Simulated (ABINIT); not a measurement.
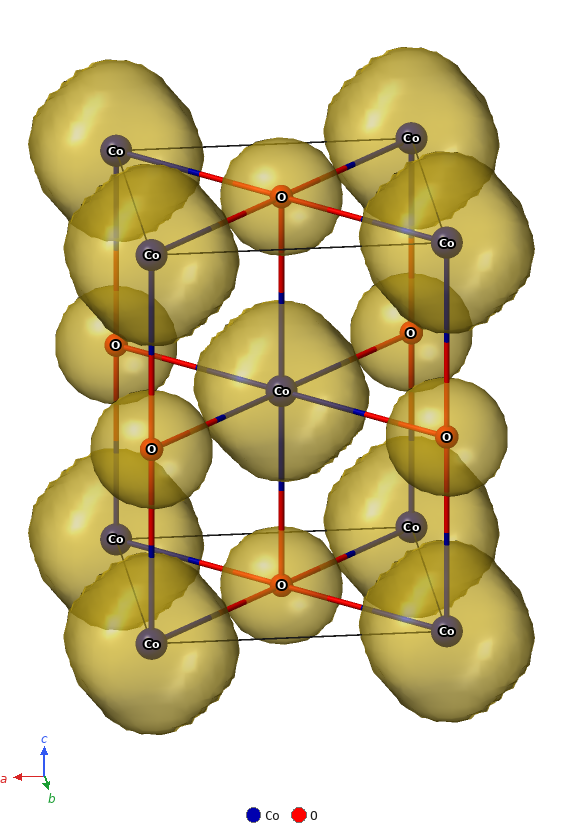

CoO. Isosurfaces of the spin density (up minus down) at +0.1 (yellow) and −0.1 e/Å³ (cyan), seen at an oblique angle. Sticks mark near contacts.

Space group I4/mmm; computed pressure about −10 GPa in this cell; spin-polarised.

Method: Kohn-Sham DFT of a periodic cell, PBEsol, JTH PAW PBE v2.0 in ABINIT.

In a PAW calculation such maps are meaningful between the atoms, not at the nuclei.

```
CELL_PARAMETERS angstrom
3.01600 0.00000 0.00000
0.00000 3.01600 0.00000
0.00000 0.00000 4.21450
ATOMIC_POSITIONS crystal
Co 0.00000 0.00000 0.00000
Co 0.50000 0.50000 0.50000
O 0.00000 0.00000 0.50000
O 0.50000 0.50000 0.00000
```

### Which atoms carry the moments, and with what signs?

The spin density sits on Co: +2.5 μB (×2) in one cell of 4 atoms, with smaller moments on other sites: O (up to +0.29 μB): parallel moments (a ferromagnetic arrangement) in this solution. The cell of the calculation (2 atoms) carries 2.9 μB of net spin moment. Only one sign reaches the isovalue.

Timing: the PBEsol single point behind this (2 atoms in its input) took 2.6 min of wall time on one thread of Intel Xeon Platinum 8488C (Sapphire Rapids). Launch command: `abinit run.abi > log 2>&1`. The host was shared with other jobs.
